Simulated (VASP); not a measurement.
# Electron bands of La₂O₃

La₂O₃, trigonal, space group P3̄m1 (No. 164); a = 3.928 Å and c = 6.096 Å. The bands below were taken from a rev-vdW-DF2 calculation by VASP (7 × 7 × 4 k-points). Zero is the top of the valence band.

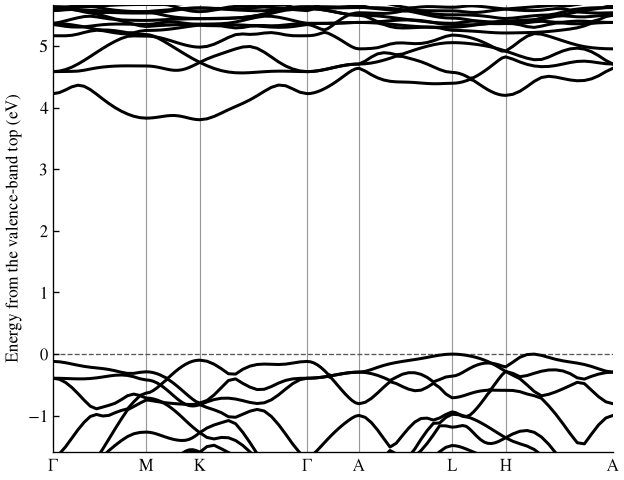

## Read from the plot

1. Where on the path does the valence band peak?
2. Where is the bottom of the conduction band?
3. Is the gap on this path direct, and how large is it?

## Answers

1. At L.
2. At K.
3. Indirect, 3.80 eV; the smallest vertical gap is 3.90 eV.

Measured cost: 3 min on 4 MPI ranks of Intel Xeon Platinum 8559C (Emerald Rapids), shared host (VASP, SCF and bands, rev-vdW-DF2, La2O3, 5 atoms, k-mesh 7×7×4, cutoff 520 eV).
